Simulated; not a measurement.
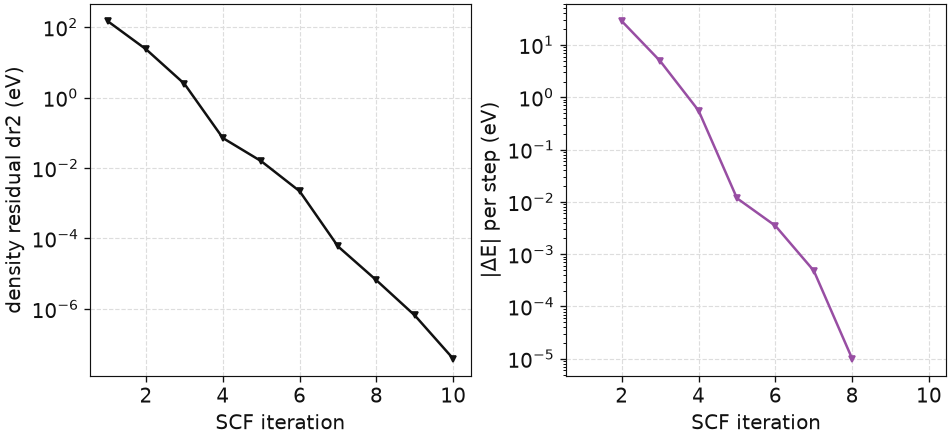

The plot shows the SCF iterations of a calculation: density residual dr2, step-to-step change of the Harris–Foulkes energy. Energy differences below 3 × 10⁻⁶ eV aren't drawn. The starting density is a sum of atomic densities corrected by a trained network.

Ag3Sb (4 atoms in the cell, total charge −4), run with an electronic-structure code.

```
crystal:
  lattice:
    - [3.2157127034, 0.0, 0.0]
    - [0.0, 4.7977983374, 0.0]
    - [0.0, 0.0, 5.240209901]
  atoms:
    - { symbol: Ag, position: [0.5, 0.0, 0.4991488035] }
    - { symbol: Ag, position: [0.0, 0.5, 0.3490438018] }
    - { symbol: Ag, position: [0.5, 0.5, 0.8256322737] }
    - { symbol: Sb, position: [0.0, 0.0, 0.006175121] }
basis:
  ecutwfc: 420
  ecutrho_ratio: 4
kpoints:
  mp_grid: { grid: [12, 8, 6] }
hamiltonian:
  xc: pbe
scf:
  occupations: { method: gaussian, width: 0.05 }
  max_iter: 100
output:
  forces: true
  stress: true
total_charge: -4
```

Command:
```bash
dft run input.yaml --threads 2 --pin off --max-ram 2662MiB --backend cpu --events-out ev --progress --plain --runs-dir out
```

**How did this run end?**

It converged, after 10 iterations. The residual falls at every step.

**Is anything amiss with this input?**

The input holds a fault (a charge that the system can't hold). The SCF closed all the same, which doesn't make the results meaningful for the real system.

The run behind this (4 atoms in its input) took 33 s on 2 threads of Arm Neoverse V1, with a peak memory of 0.56 GiB. The host was shared, so the time is rough. The program was a development build.
